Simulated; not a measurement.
# GaFe3: a trial structure relaxed

Where does GaFe3 go from the start given, structure listed in a database for this formula (P6_3/mmc, No. 194)?

Method: DFT PBE, scalar-relativistic, plane waves, PAW.

## Step 1: Starting point

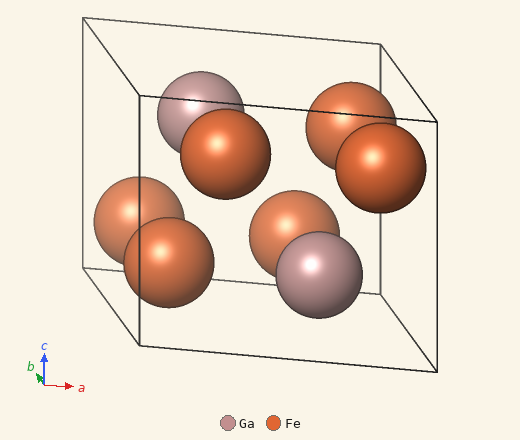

The starting structure, seen slightly off an axis (gallium pink, iron orange).

Structure file:

```xyz
8
Lattice="5.1637 0.0000 0.0000 -2.5818 4.4719 0.0000 0.0000 0.0000 4.2183" Properties=species:S:1:pos:R:3 pbc="T T T"
Ga    0.0000    2.9813    3.1638
Ga    2.5818    1.4906    1.0546
Fe    3.9266    0.7142    3.1638
Fe    2.5818    3.0434    3.1638
Fe    1.2371    0.7142    3.1638
Fe   -1.3448    3.7577    1.0546
Fe    0.0000    1.4284    1.0546
Fe    1.3448    3.7577    1.0546
```

## Step 2: A first look at the start

Contents of input.yaml:

```yaml
crystal:
  lattice:
    - [5.1636928254, 0.0, 0.0]
    - [-2.5818464127, 4.4718891642, 0.0]
    - [0.0, 0.0, 4.21834133]
  atoms:
    - { symbol: Ga, position: [0.33333333, 0.66666667, 0.75] }
    - { symbol: Ga, position: [0.66666667, 0.33333333, 0.25] }
    - { symbol: Fe, position: [0.8402868, 0.1597132, 0.75], spin: 4.0 }
    - { symbol: Fe, position: [0.8402868, 0.68057361, 0.75], spin: 4.0 }
    - { symbol: Fe, position: [0.31942639, 0.1597132, 0.75], spin: 4.0 }
    - { symbol: Fe, position: [0.1597132, 0.8402868, 0.25], spin: 4.0 }
    - { symbol: Fe, position: [0.1597132, 0.31942639, 0.25], spin: 4.0 }
    - { symbol: Fe, position: [0.68057361, 0.8402868, 0.25], spin: 4.0 }
basis:
  ecutwfc: 420
kpoints:
  mp_grid: { grid: [6, 6, 4] }
hamiltonian:
  xc: pbe
scf:
  occupations: { method: gaussian, width: 0.1 }
  lower_state_search: "off"
output:
  forces: true
  stress: true
  eigenvalues: true
  populations: true
magnetization:
  spin_polarized: true
```

The run is started by

```
> dft run input.yaml --threads 1 --pin off --max-ram 2560MiB --backend cpu --events-out ev --progress --plain --runs-dir out
```

Standard output:

```text
[... 42 lines left out ...]
SCF 1 converged in 11 iterations: F = -34449.847708 eV  dr2 = 1.80e-8
SCF converged after 11 iterations
Magnetization: 13.1837 μB (67.5918 up, 54.4082 down)
Absolute magnetization: 14.3596 μB (∫|ρ↑−ρ↓|, with the PAW one-centre terms)
Spin contamination: 0.2927 ħ² per cell (⟨S²⟩ above its minimum at these occupations)
Per-site moments (μB) at R_I (Å): [(-0.1122317321166545, 1.065320565082524), (-0.11223173211665363, 1.065320565082524), (2.2617773805111696, 1.020578486097161), (2.2617773805111683, 1.020578486097161), (2.261777380511169, 1.020578486097161), (2.26177738051117, 1.020578486097161), (2.2617773805111687, 1.020578486097161), (2.2617773805111705, 1.020578486097161)]
Free energy (F): -34449.847708 eV
Harris-Foulkes:  -34449.847708 eV  (|F-HF|=8.86e-9)
Internal energy: -34449.824141 eV  (E = F + TS)
E sigma→0 (E₀):  -34449.835924 eV
Entropy (-TS):   -0.023567 eV (-2.946 meV/atom)
Fermi energy:    16.991826 eV
--- Per-component energies (eV) ---
  E_band       = -1301.776371
  E_kinetic    = 2337.917623
  E_local      = -16072.852276  (includes V_loc(G=0)·N_el)
  E_nonlocal   = 2165.363845
  E_hartree    = 6957.774707
  E_xc         = -846.635460
  E_vxc        = -1028.437038  (∫ρ·V_xc dr)
  E_paw        = -12178.047836  (= ΣΔE_a)
  E_vpaw       = -2619.340180  (= ΣTr[D̂ρ^β])
  E_aug_tail   = 0.004844  (compensation charges beyond the density's cutoff)
  E_ewald      = -16813.349588
  E_smearing   = -0.023567  (= −TS)
  E_closure    = 0.000000  (closes the sum)
  Σ components = -34449.847708   (vs F -34449.847708, Δ=0.00e0)
--- Forces (eV/Å), atoms counted from 1 ---
  atom   1  Ga    -0.00000000     0.00000000     0.00000000
  atom   2  Ga     0.00000000    -0.00000000     0.00000000
  atom   3  Fe     0.00621763    -0.00358975     0.00000000
  atom   4  Fe    -0.00000000     0.00717950     0.00000000
  atom   5  Fe    -0.00621763    -0.00358975     0.00000000
  atom   6  Fe    -0.00621763     0.00358975     0.00000000
  atom   7  Fe     0.00000000    -0.00717950     0.00000000
  atom   8  Fe     0.00621763     0.00358975     0.00000000
  max |Σ_I F_I| component: 5.20e-18 eV/Å
--- Stress (GPa, compression-positive) ---
        0.140160       0.000000       0.000000
        0.000000       0.140160       0.000000
        0.000000       0.000000      -1.945839
  P = ⅓ Tr σ = -0.5552 GPa (-5.552 kbar)
--- Band table (eV; the first three rows and the last of 42) ---
  k-point 0 ↑: bands = ["-71.1038", "-71.0614", "-71.0614", "-71.0602", "-71.0401", "-71.0401", "-37.2642", "-37.2502", "-37.2502", "-37.2244", "-37.2244", "-37.2208", "-37.2085", "-37.1661", "-37.1268", "-37.1268", "-37.0864", "-37.0049", "-37.0049", "-37.0018", "-37.0018", "-36.9980", "-36.9980", "-36.9636", "2.5134", "2.5278", "2.5278", "2.5386", "2.5386", "2.5399", "2.5399", "2.5541", "2.6020", "2.6020", "6.6779", "10.1729", "12.3711", "12.6198", "12.9157", "12.9157", "13.0112", "13.2520", "13.2520", "13.5773", "13.5773", "13.8288", "13.8288", "14.2720", "14.3825", "14.6009", "14.6253", "14.6253", "14.8820", "14.8820", "15.2740", "15.4098", "15.4098", "15.6052", "15.6052", "15.7999", "15.7999", "15.8049", "15.8049", "16.6782", "16.6985", "16.8077", "16.8232", "17.4831", "17.6377", "17.6377", "18.8434", "18.8434", "20.3487", "22.4348", "24.3067", "24.3067", "24.9817", "25.0628", "25.0628", "25.3992", "26.9222", "26.9222", "27.4388", "28.2606", "28.2606", "28.9536", "28.9536", "30.3488"]
  k-point 1 ↑: bands = ["-71.0975", "-71.0667", "-71.0583", "-71.0583", "-71.0432", "-71.0432", "-37.2652", "-37.2652", "-37.2608", "-37.2414", "-37.2414", "-37.2390", "-37.1611", "-37.1545", "-37.0981", "-37.0892", "-37.0892", "-37.0069", "-37.0069", "-37.0038", "-37.0038", "-36.9995", "-36.9995", "-36.9969", "2.5140", "2.5140", "2.5223", "2.5223", "2.5279", "2.5575", "2.5689", "2.5689", "2.5974", "2.5974", "7.2061", "9.8427", "12.1412", "12.3208", "12.9594", "13.0358", "13.0358", "13.2089", "13.2089", "13.5574", "13.5574", "13.8448", "13.9783", "13.9783", "14.4617", "14.8711", "14.8725", "14.8725", "15.2405", "15.2405", "15.2953", "15.3243", "15.3243", "15.4468", "15.4468", "15.8184", "15.8184", "15.9597", "15.9597", "16.4113", "16.6144", "16.7044", "16.8029", "17.1841", "17.1841", "17.4532", "18.4461", "18.4461", "20.7193", "21.9502", "23.0088", "23.0088", "23.4557", "23.4557", "24.1243", "28.0732", "28.4667", "28.4667", "30.3785", "30.7949", "30.7949", "30.8606", "30.8606", "31.2463"]
  k-point 2 ↑: bands = ["-71.0821", "-71.0821", "-71.0508", "-71.0508", "-71.0508", "-71.0508", "-37.2664", "-37.2664", "-37.2664", "-37.2664", "-37.2519", "-37.2519", "-37.1263", "-37.1263", "-37.0774", "-37.0774", "-37.0339", "-37.0339", "-37.0339", "-37.0339", "-37.0027", "-37.0027", "-37.0027", "-37.0027", "2.5109", "2.5109", "2.5109", "2.5109", "2.5515", "2.5515", "2.5875", "2.5875", "2.5875", "2.5875", "8.5950", "8.5950", "11.6718", "11.6718", "13.1175", "13.1175", "13.1175", "13.1175", "13.7673", "13.7673", "13.8983", "13.8983", "13.8983", "13.8983", "14.6566", "14.6566", "15.1618", "15.1618", "15.1618", "15.1618", "15.4971", "15.4971", "15.4971", "15.4971", "15.5839", "15.5839", "16.0230", "16.0230", "16.0230", "16.0230", "16.7535", "16.7535", "17.2047", "17.2047", "17.2398", "17.2398", "17.2398", "17.2398", "20.4860", "20.4860", "22.4539", "22.4539", "22.4539", "22.4539", "28.5567", "28.5567", "30.8208", "30.8208", "30.8208", "30.8208", "32.2068", "32.2068", "33.5788", "33.5788"]
  k-point 20 ↓: bands = ["-68.4404", "-68.4404", "-68.4240", "-68.4240", "-68.4152", "-68.4152", "-34.6707", "-34.6707", "-34.6600", "-34.6600", "-34.6516", "-34.6516", "-34.5389", "-34.5389", "-34.5103", "-34.5103", "-34.5007", "-34.5007", "-34.4802", "-34.4802", "-34.4631", "-34.4631", "-34.4402", "-34.4402", "2.5175", "2.5175", "2.5327", "2.5327", "2.5333", "2.5333", "2.5495", "2.5495", "2.5511", "2.5511", "9.8116", "9.8116", "11.7349", "11.7349", "12.5867", "12.5867", "14.5451", "14.5451", "15.2308", "15.2308", "15.3969", "15.3969", "15.5846", "15.5846", "15.8621", "15.8621", "16.2129", "16.2129", "16.8973", "16.8973", "16.9038", "16.9038", "17.6926", "17.6926", "17.9469", "17.9469", "18.3051", "18.3051", "18.4631", "18.4631", "18.5551", "18.5551", "18.7530", "18.7530", "18.7714", "18.7714", "21.5503", "21.5503", "23.2240", "23.2240", "23.5763", "23.5763", "27.5905", "27.5905", "28.4537", "28.4537", "29.8296", "29.8296", "30.0437", "30.0437", "30.6042", "30.6042", "30.8662", "30.8662"]
--- Löwdin populations: 8 sites ---
  site symbol       q [e]    m [muB]
     0     Ga     13.9820    -0.3192
     1     Ga     13.9820    -0.3192
     2     Fe     15.5289     2.3256
     3     Fe     15.5289     2.3256
     4     Fe     15.5289     2.3256
     5     Fe     15.5289     2.3256
     6     Fe     15.5289     2.3256
     7     Fe     15.5289     2.3256
  spilling = 0.007070 (of n_electrons = 122.000000)
```

Run time: 27 s. Hardware: 1 thread of AMD EPYC 7B13 (Zen 3), shared host; peak memory 0.62 GiB.

Site by site:

| atom | moment in the atom's sphere (μB) | Löwdin electrons |
| --- | --- | --- |
| Ga1 | -0.11 | 13.98 |
| Ga2 | -0.11 | 13.98 |
| Fe3 | 2.26 | 15.53 |
| Fe4 | 2.26 | 15.53 |
| Fe5 | 2.26 | 15.53 |
| Fe6 | 2.26 | 15.53 |
| Fe7 | 2.26 | 15.53 |
| Fe8 | 2.26 | 15.53 |

The Löwdin counts miss 0.86 of the 122 electrons, which the atomic orbitals do not span, so they are no charges.

From the probe: pressure -0.6 GPa, largest force 0.01 eV/Å, gap on this mesh none (metal). By this gap the next run takes a mesh of 12×12×10.

(Continued in part 2 of 2.)
